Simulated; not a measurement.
# CH6BFSi2: single points with varied inputs, part 2 of 2

Gaussian basis; the settings change from run to run.

### Step 7. B3LYP5/aug-cc-pVDZ

This run has relativity set to none.

in.yaml

```yaml
crystal:
  periodic: [false, false, false]
  atoms:
    - {symbol: F, position_ang: [-1.975531, 1.661785, 0.563315]}
    - {symbol: B, position_ang: [-0.684184, 1.940893, 0.678241]}
    - {symbol: Si, position_ang: [0.639298, 0.460343, 0.499984]}
    - {symbol: C, position_ang: [-0.021105, -1.330670, 0.436074]}
    - {symbol: Si, position_ang: [0.313247, -0.832506, -1.342939]}
    - {symbol: H, position_ang: [-0.389089, 3.097281, 0.816550]}
    - {symbol: H, position_ang: [2.025459, 0.634190, 0.995938]}
    - {symbol: H, position_ang: [-1.056051, -1.460154, 0.743714]}
    - {symbol: H, position_ang: [0.627482, -2.093166, 0.861235]}
    - {symbol: H, position_ang: [-0.862007, -0.626912, -2.219063]}
    - {symbol: H, position_ang: [1.447781, -1.508185, -2.012748]}
basis:
  gaussian: {orbitals: aug-cc-pVDZ}
hamiltonian: {xc: {name: B3LYP5}, pseudopotentials: {relativity: none}}
output: {forces: true}
```

On the command line:

```
dft run in.yaml --threads 4 --pin off --events-out ev --progress --plain --max-ram 10444MiB
```

Output, cut to the lines that bear on the results:

```text
Functional definition: B3LYP5
  name "B3LYP5"
  cite "Stephens, Devlin, Chabalowski & Frisch, J. Phys. Chem. 98, 11623 (1994) doi:10.1021/j100096a001"
  cite "Becke, Phys. Rev. A 38, 3098 (1988) doi:10.1103/PhysRevA.38.3098"
  cite "Lee, Yang & Parr, Phys. Rev. B 37, 785 (1988) doi:10.1103/PhysRevB.37.785"
  cite "Vosko, Wilk & Nusair, Can. J. Phys. 58, 1200 (1980) doi:10.1139/p80-159"
[...]
1737 factors; integrals over basis functions are off by at most 8.9e-4 eV
[...]
mean field -20279.07724163 eV, -745.2423429776 hartree, gradient 4.1e-5 eV, S^2 0.000000; 0 other end points of the search recorded, 0 dependent functions left out
[...]
reference -20279.07763299 eV, -745.2423573600 hartree; 27, 27 occupied and 150, 150 virtual orbitals, 1737 factors
Total energy: -20279.07763299 eV, -745.2423573600 hartree
Atom 0 at    -1.975531     1.661785     0.563315 Å, force    -0.987158    -0.206174    -0.086858 eV/Å
Atom 1 at    -0.684184     1.940893     0.678241 Å, force     0.922846     0.208570     0.097119 eV/Å
Atom 2 at     0.639298     0.460343     0.499984 Å, force     0.082476     0.468357     0.249482 eV/Å
Atom 3 at    -0.021105    -1.330670     0.436074 Å, force    -0.091511    -0.254079     0.218121 eV/Å
Atom 4 at     0.313247    -0.832506    -1.342939 Å, force     0.043937    -0.081151    -0.558041 eV/Å
Atom 5 at    -0.389089     3.097281     0.816550 Å, force     0.011480     0.112034     0.019103 eV/Å
Atom 6 at     2.025459     0.634190     0.995938 Å, force     0.119496     0.015605     0.029954 eV/Å
Atom 7 at    -1.056051    -1.460154     0.743714 Å, force    -0.229173    -0.047580     0.073975 eV/Å
Atom 8 at     0.627482    -2.093166     0.861235 Å, force     0.126421    -0.179297     0.096967 eV/Å
Atom 9 at    -0.862007    -0.626912    -2.219063 Å, force    -0.103995     0.023991    -0.077624 eV/Å
Atom 10 at     1.447781    -1.508185    -2.012748 Å, force     0.105180    -0.060276    -0.062198 eV/Å
Dipole moment:     0.136722    -0.130381     0.044346 e Å
```

It took 4 s on 4 threads of Arm Neoverse V2, shared host; peak memory 0.55 GiB.

Largest force 1.012 eV/Å, dipole 0.93 D.

### Step 8. PBE0-DH/def2-mTZVPP

Edit in.yaml of step 7 so:

```diff
@@ -15,4 +15,4 @@
 basis:
-  gaussian: {orbitals: aug-cc-pVDZ}
-hamiltonian: {xc: {name: B3LYP5}, pseudopotentials: {relativity: none}}
+  gaussian: {orbitals: def2-mTZVPP}
+hamiltonian: {xc: {name: PBE0-DH}}
 output: {forces: true}
```

Launched as before.

Output, cut to the lines that bear on the results:

```text
Functional definition: PBE0-DH
  name "PBE0-DH"
  cite "Brémond & Adamo, J. Chem. Phys. 135, 024106 (2011) doi:10.1063/1.3604569"
  cite "Perdew, Burke & Ernzerhof, Phys. Rev. Lett. 77, 3865 (1996) doi:10.1103/PhysRevLett.77.3865"
[...]
1353 factors; integrals over basis functions are off by at most 1.3e-3 eV
[...]
mean field -20269.34395659 eV, -744.8846513500 hartree, gradient 5.9e-6 eV, S^2 0.000000; 0 other end points of the search recorded, 0 dependent functions left out
13 core orbitals not correlated: weight in the atoms' cores, before any rotation towards them, 1.000 or more for the frozen orbitals, at most 0.000 for the correlated occupied ones
reference -20269.34398097 eV, -744.8846522458 hartree; 14, 14 occupied and 119, 119 virtual orbitals, 1353 factors
second order -21.89274699 eV of doubles, -0.00000000 eV of singles
[...]
Atom 1 at    -0.684184     1.940893     0.678241 Å, force    -0.119883     0.116140     0.014998 eV/Å
Atom 2 at     0.639298     0.460343     0.499984 Å, force     0.121976     0.001773     0.029720 eV/Å
Atom 3 at    -0.021105    -1.330670     0.436074 Å, force    -0.034109    -0.059442     0.080304 eV/Å
Atom 4 at     0.313247    -0.832506    -1.342939 Å, force     0.001469    -0.049199    -0.165194 eV/Å
Atom 5 at    -0.389089     3.097281     0.816550 Å, force    -0.047098    -0.139461    -0.015142 eV/Å
Atom 6 at     2.025459     0.634190     0.995938 Å, force    -0.117879    -0.008743    -0.032699 eV/Å
Atom 7 at    -1.056051    -1.460154     0.743714 Å, force     0.085907     0.005063    -0.026393 eV/Å
Atom 8 at     0.627482    -2.093166     0.861235 Å, force    -0.059179     0.062591    -0.032919 eV/Å
Atom 9 at    -0.862007    -0.626912    -2.219063 Å, force     0.095445    -0.019160     0.073744 eV/Å
Atom 10 at     1.447781    -1.508185    -2.012748 Å, force    -0.093998     0.055388     0.057932 eV/Å
Dipole moment:     0.140436    -0.117943     0.049906 e Å
```

Wall time 6 s (4 threads of Arm Neoverse V2, shared host); peak memory 0.52 GiB.

Largest force 0.172 eV/Å, dipole 0.91 D.

### Step 9. SPW92/def2-SVP

Edit in.yaml of step 8 so:

```diff
@@ -15,4 +15,3 @@
 basis:
-  gaussian: {orbitals: def2-mTZVPP}
-hamiltonian: {xc: {name: PBE0-DH}}
-output: {forces: true}
+  gaussian: {orbitals: def2-SVP}
+hamiltonian: {xc: {name: SPW92}}
```

Launched as before.

Output:

```text
Functional definition: SPW92
  name "SPW92"
  cite "Dirac, Proc. Camb. Phil. Soc. 26, 376 (1930) doi:10.1017/S0305004100016108"
  cite "Slater, Phys. Rev. 81, 385 (1951) doi:10.1103/PhysRev.81.385"
  cite "Perdew & Wang, Phys. Rev. B 45, 13244 (1992) doi:10.1103/PhysRevB.45.13244"
  exchange = slater_x
  correlation = pw_c
1200 factors; their error is unknown
mean field evaluation 1: about -20166.3906 eV, gradient 6.1e1 eV
mean field evaluation 2: about -20140.0954 eV, gradient 1.0e2 eV
mean field evaluation 4: about -20175.4895 eV, gradient 8.7e0 eV
mean field evaluation 8: about -20175.7886 eV, gradient 3.1e-1 eV
mean field evaluation 16: about -20175.7027 eV, gradient 2.3e-4 eV
mean field -20175.70268029 eV, -741.4433979182 hartree, gradient 2.5e-5 eV, S^2 0.000000; 0 other end points of the search recorded, 0 dependent functions left out
reference -20175.70271731 eV, -741.4433992788 hartree; 27, 27 occupied and 81, 81 virtual orbitals, 1200 factors
Total energy: -20175.70271731 eV, -741.4433992788 hartree
```

Run time: 0.55 s. Hardware: 4 threads of Arm Neoverse V2, shared host.

### Step 10. LC-wPBE/cc-pVDZ

This run has charge +1, multiplicity 2, atoms shaken by 0.08 Å, high accuracy.

in.yaml

```yaml
crystal:
  periodic: [false, false, false]
  atoms:
    - {symbol: F, position_ang: [-1.918934, 1.710619, 0.617379]}
    - {symbol: B, position_ang: [-0.804333, 1.912530, 0.701543]}
    - {symbol: Si, position_ang: [0.638589, 0.398201, 0.546101]}
    - {symbol: C, position_ang: [-0.013120, -1.368289, 0.466066]}
    - {symbol: Si, position_ang: [0.295389, -0.823877, -1.343867]}
    - {symbol: H, position_ang: [-0.318502, 3.090864, 0.679021]}
    - {symbol: H, position_ang: [2.001037, 0.467308, 0.797358]}
    - {symbol: H, position_ang: [-0.808373, -1.423928, 0.777915]}
    - {symbol: H, position_ang: [0.625233, -1.990048, 0.783239]}
    - {symbol: H, position_ang: [-0.781381, -0.612195, -2.139256]}
    - {symbol: H, position_ang: [1.403632, -1.541035, -2.011851]}
basis:
  gaussian: {orbitals: cc-pVDZ}
total_charge: 1
magnetization: {spin_polarized: true, initial_magnetization: 1}
hamiltonian: {xc: {name: LC-wPBE}}
accuracy: high
```

The command is unchanged.

Output, cut to the lines that bear on the results:

```text
Functional definition: LC-wPBE
  name "LC-wPBE"
  cite "Vydrov & Scuseria, J. Chem. Phys. 125, 234109 (2006) doi:10.1063/1.2409292"
  cite "Heyd & Scuseria, J. Chem. Phys. 120, 7274 (2004) doi:10.1063/1.1668634"
  cite "Ernzerhof & Perdew, J. Chem. Phys. 109, 3313 (1998) doi:10.1063/1.476928"
  cite "Perdew, Burke & Ernzerhof, Phys. Rev. Lett. 77, 3865 (1996) doi:10.1103/PhysRevLett.77.3865"
  parent pbe
[...]
2517 factors; integrals over basis functions are off by at most 3.7e-9 eV
649 factors; integrals over basis functions are off by at most 2.6e-9 eV
[...]
mean field -20262.92744300 eV, -744.6488488248 hartree, gradient 5.0e-8 eV, S^2 0.757963; 2 other end points of the search recorded, 0 dependent functions left out
reference -20262.92744300 eV, -744.6488488248 hartree; 27, 26 occupied and 81, 82 virtual orbitals, 2517 factors
Total energy: -20262.92744300 eV, -744.6488488248 hartree
```

It took 8 s on 4 threads of Arm Neoverse V2, shared host; peak memory 0.54 GiB.

⟨S²⟩ 0.758.

### Step 11. The runs in one table

| level | charge | multiplicity | geometry | functions | energy (eV) | time |
| --- | --- | --- | --- | --- | --- | --- |
| rPW86-PBE/def2-mTZVP | 0 | 1 | relaxed, point charge | 119 | -20310.122 | 3 s |
| MP2/def2-SVP | 0 | 1 | relaxed | 108 | -20235.195 | 4.1 s |
| CCSD(T)/def2-mTZVP | 1 | 2 | relaxed | 119 | -20238.006 | 29 s |
| LC-wPBE/def2-TZVPD | -1 | 2 | relaxed | 254 | -20277.853 | 6.5 s |
| PBE-QIDH/cc-pVDZ | 0 | 3 | shaken | 108 | -20250.239 | 9 s |
| B3LYP5/aug-cc-pVDZ | 0 | 1 | relaxed | 177 | -20279.078 | 4 s |
| PBE0-DH/def2-mTZVPP | 0 | 1 | relaxed | 146 | -20272.081 | 6 s |
| SPW92/def2-SVP | 0 | 1 | relaxed | 108 | -20175.703 | 0.55 s |
| LC-wPBE/cc-pVDZ | 1 | 2 | shaken | 108 | -20262.927 | 8 s |

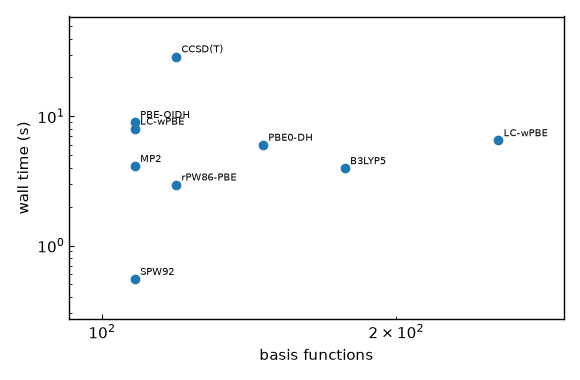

Wall time against the number of basis functions (shared host).

### Step 12. Summary of results

This closing draws on all 2 parts.

| quantity | value |
| --- | --- |
| runs | 9 |
| quickest | SPW92/def2-SVP, 0.55 s |
| slowest | CCSD(T)/def2-mTZVP, 29 s |
| spread of total energies, same state and geometry | 103.4 eV |
| dipole, same state and geometry | 0.66 to 0.93 D |

In words: Run time spans a factor of 53, from SPW92/def2-SVP to CCSD(T)/def2-mTZVP. The jobs differ in tasks and options as well as level. The totals spread over 103 eV; they can't be compared across methods or bases. At the PBE0-D4/def2-TZVP geometry and in the same state, the sound runs without point charges leave forces up to 1.01 eV/Å (B3LYP5/aug-cc-pVDZ). At that geometry and state the dipole changes by 41 % between the lowest and highest value.
